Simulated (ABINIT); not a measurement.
# BiTeI (P3m1): a self-consistent loop beyond G0W0, cycle by cycle, part 2 of 2

Aim: iterate the self-energy on BiTeI (P3m1) and follow the gap from cycle to cycle.

ABINIT 10.8.3; LDA and many-body steps on it, plane waves. Known limits of the many-body steps: not at the basis limit; no spin-orbit coupling; coarse k mesh.

So far. Step 17 (QSGW, cycle 5): Against the cycle before, the gap moves by −0.022 eV.

### 18. Screening, 3×3×2 mesh, 116 bands, screening to 108.8 eV

This step: RPA screening on LDA, plane waves, norm-conserving pseudopotentials.

Contents of run.abi:

```
acell 3*1.0 Angstrom
rprim 
  4.339000001720 -0.000000000399 0.000000000000
  -2.169500000514 3.757684228710 0.000000000000
  0.000000000000 0.000000000000 6.854000000000
ntypat 3
znucl 83 52 53
natom 3
typat 1 2 3
xred 
  -0.000000000000 -0.000000000000 0.921045105949
  0.666666666667 0.333333333333 0.674954292903
  0.333333333333 0.666666666667 0.223300591148
pp_dirpath "pseudos"
pseudos "Bi.upf, Te.upf, I.upf"
ecut 39
ngkpt 3 3 2
nshiftk 1
shiftk 0 0 0
kptopt 1
chksymbreak 0
istwfk *1
occopt 1
irdwfk 1
optdriver 3
nband 116
ecuteps 4
inclvkb 2
awtr 1
symchi 1
gwcalctyp 28
mbpt_sciss 0.782 eV
nqptdm 1
qptdm 
  0 0 0
indata_prefix "in"
outdata_prefix "out"
tmpdata_prefix "tmp"
```

On the command line:

```console
$ OMP_NUM_THREADS=1 mpirun -n 8 abinit run.abi > log
```

The job ended after 24 s (8 MPI ranks of Arm Neoverse N1, shared host; peak memory 2.1 GiB; 3.2 min of CPU time).

Numbers from this step:

```
ε∞ with local fields, on this mesh, along the program's q direction : 12.44
the same without local fields                                       : 14.74
plasma frequency                                                    : 28.10 eV
plane waves in the screening matrix                                 : 299
```

This screening uses the functional's bands under a rigid shift, the mean opening of the cycle before.

### 19. Screening, 3×3×2 mesh, 116 bands, screening to 108.8 eV

This step: RPA screening on LDA from quasiparticle energies and orbitals, plane waves, norm-conserving pseudopotentials.

Edit run.abi of step 18 so:

```diff
@@ -30,7 +30,11 @@
 symchi 1
+irdqps 1
 gwcalctyp 28
-mbpt_sciss 0.782 eV
-nqptdm 1
+nqptdm 5
 qptdm 
-  0 0 0
+  0.3333333333 0.0000000000 0.0000000000
+  0.3333333333 0.3333333333 0.0000000000
+  0.0000000000 0.0000000000 0.5000000000
+  0.3333333333 0.0000000000 0.5000000000
+  0.3333333333 0.3333333333 0.5000000000
 indata_prefix "in"
```

Contents of mrgscr.stdin:

```
2
merged
q0_SCR
out_SCR
1
```

On the command line:

```console
$ OMP_NUM_THREADS=1 mpirun -n 8 abinit run.abi > log; mrgscr < mrgscr.stdin
```

The job ended after 42 s (8 MPI ranks; peak memory 2 GiB; 5.6 min of CPU time).

This step gave:

* plasma frequency: 28.10 eV
* plane waves in the screening matrix: 299

This screening reads the quasiparticle levels of the cycle before.

### 20. QSGW, cycle 6

This step: QSGW on LDA, plane waves, norm-conserving pseudopotentials.

Edit run.abi of step 19 so:

```diff
@@ -24,12 +24,10 @@
 irdwfk 1
-optdriver 3
+optdriver 4
 nband 116
-ecuteps 4
-inclvkb 2
-awtr 1
-symchi 1
-irdqps 1
 gwcalctyp 28
-nqptdm 5
-qptdm 
+ecutsigx 39
+symsigma 0
+nkptgw 6
+kptgw 
+  0.0000000000 0.0000000000 0.0000000000
   0.3333333333 0.0000000000 0.0000000000
@@ -39,2 +37,14 @@
   0.3333333333 0.3333333333 0.5000000000
+bdgw 
+  24 38
+  24 38
+  24 38
+  24 38
+  24 38
+  24 38
+ecuteps 4
+irdscr 1
+ppmodel 1
+irdqps 1
+rhoqpmix 0.3
 indata_prefix "in"
```

On the command line:

```console
$ OMP_NUM_THREADS=1 mpirun -n 8 abinit run.abi > log
```

Wall time 2.3 min (8 MPI ranks); peak memory 3.3 GiB; 18 min of CPU time.

This step gave:

- quasiparticle gap on the mesh: 1.804 eV
- gap of the density functional on the mesh: 1.113 eV
- k of the valence top: 0, 0, 0.5
- k of the conduction bottom: 0, 0, 0.5
- least direct quasiparticle gap on the computed points: 1.804 eV

Against the cycle before, the gap moves by −0.006 eV.

### 21. Side by side

Times are wall times on 8 MPI ranks of Arm Neoverse N1, shared host, good to a factor of about two. A run's time includes the screening step that it read.

| run | mesh | bands | screening cutoff (eV) | DFT gap (eV) | gap on the mesh (eV) | direct (eV) | ε∞ used | time |
| --- | --- | --- | --- | --- | --- | --- | --- | --- |
| G0W0 | 3×3×2 | 116 | 108.8 | 1.113 | 1.587 | 1.587 | 15.63 | 91 s |
| QSGW, cycle 1 | 3×3×2 | 116 | 108.8 | 1.113 | 1.740 | 1.740 | 15.63 | 3.9 min |
| QSGW, cycle 2 | 3×3×2 | 116 | 108.8 | 1.113 | 1.857 | 1.857 | 12.39 | 3.8 min |
| QSGW, cycle 3 | 3×3×2 | 116 | 108.8 | 1.113 | 1.862 | 1.862 | 12.19 | 3 min |
| QSGW, cycle 4 | 3×3×2 | 116 | 108.8 | 1.113 | 1.832 | 1.832 | 12.28 | 3.5 min |
| QSGW, cycle 5 | 3×3×2 | 116 | 108.8 | 1.113 | 1.810 | 1.810 | 12.40 | 3.3 min |
| QSGW, cycle 6 | 3×3×2 | 116 | 108.8 | 1.113 | 1.804 | 1.804 | 12.44 | 3.4 min |

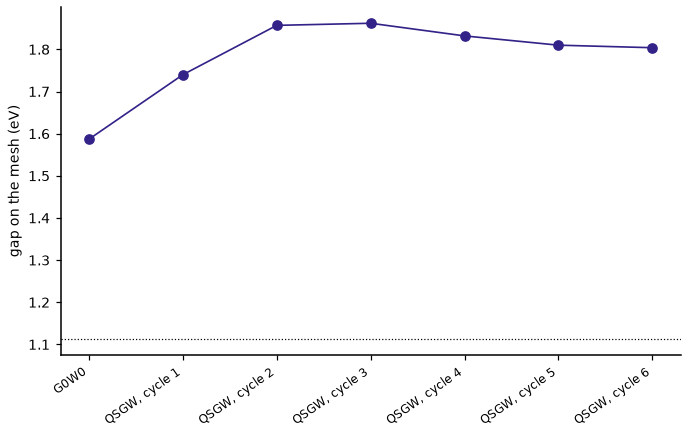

The gap through the cycles; the dotted line is the starting gap.

### 22. What came out

```json
{
  "G0W0": "1.587 eV",
  "QSGW, cycle 1": "1.740 eV",
  "QSGW, cycle 2": "1.857 eV",
  "QSGW, cycle 3": "1.862 eV",
  "QSGW, cycle 4": "1.832 eV",
  "QSGW, cycle 5": "1.810 eV",
  "QSGW, cycle 6": "1.804 eV",
  "known limits": "not at the basis limit; no spin-orbit coupling; coarse k mesh"
}
```

**Reading.** Only the bands that the input lists are updated; the others, empty or deep, keep the functional's energies or take a rigid shift. QSGW ends at 1.80 eV, +0.22 eV from G0W0, after 6 cycles that took 20 min beside the first screening; the last moved the gap by 0.006 eV. Against experiment, by QSGW, cycle 6: the gap of 1.80 eV lies +1.42 eV from the measured 0.38 eV (optical, 2012). An exciton line or allowed optical edge lies below the quasiparticle gap by the binding energy; a forbidden edge can push the onset above it. These are gaps on the mesh, at modest bands and cutoff. The calculation has static nuclei and no excitons; a measured gap holds zero-point and thermal motion, which mostly lowers it. Bands and cutoff are finite, so the gap is not at the basis limit. The miss can reach some tenths of an eV and take either sign; the mesh is an error of its own. The 3×3×2 mesh is coarse for this cell, which bears on the long-range parts of exchange and screening. Where an edge is built on 6p states of lead, bismuth or thallium, scalar-relativistic gaps usually stand too wide, by a few tenths to over one eV. In the updated screening the q = 0 part is built from Kohn-Sham bands under a rigid shift, the other q from the quasiparticle levels. The many-body steps are scalar-relativistic: spin-orbit coupling is not in them.

[Paths, hosts, dates, memory and timing lines, banners, echoed tables and standing remarks are left out of the program output.]

[Logs are printed without paths, hosts, clocks, repeated set-up lines and the standing remarks that a program may print on its own settings, such as how far it seeks lower states.]

[Runs of the session that timed out or met a known fault of the program may be left out.]

[Hosts, paths, dates, database ids (printed as entryN), source tags and the programs' standing remarks are cut or masked in the printed files.]

[G0W0 gaps are taken among the corrected bands and points alone; a level outside them can change the order at an edge.]

[Where the unnamed code stands beside ABINIT at settings called matched, ABINIT's density can come from a denser mesh and the files from another edition; pairs whose starting gaps differed by over 0.03 eV were left out, so agreement reads better than it is.]
